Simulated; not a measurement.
# Relaxation around O on the S site in Al₂HgS₄

O on the S site in Al₂HgS₄, a crystal with space group Fd3̄m: neutral, in a supercell of 56 atoms. The atoms were relaxed with LDA.

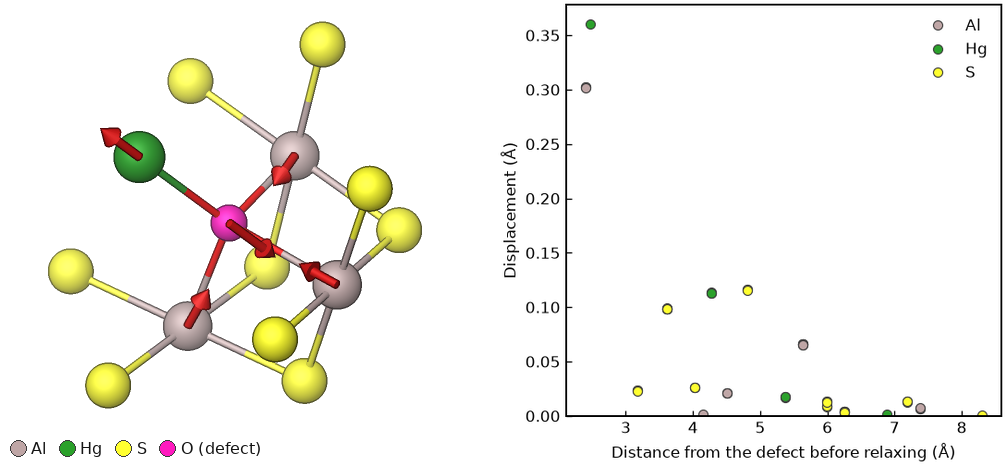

Left: the surroundings of the defect before relaxing, with arrows 3 times as long as the displacements. Right: how far each other atom moves.

The nearest neighbours of the O atom are three Al and one Hg. Some of them move toward it and others away: Al from 2.40 Å to 1.92 Å; Hg from 2.47 Å to 3.25 Å. Three S from farther out come as near as that, 2.86 Å away. O itself leaves the site's centre by 0.42 Å. The largest displacement of another atom is 0.36 Å; beyond 5.1 Å, half the shortest distance between a defect and its periodic image, no atom moves by more than 0.07 Å.

Measured cost: 63 s on 4 threads of Intel Xeon Platinum 8488C (Sapphire Rapids), shared host (relaxation of atoms, LDA, Al16Hg8S31O, 56 atoms, k-mesh 1×1×1, cutoff 420 eV).
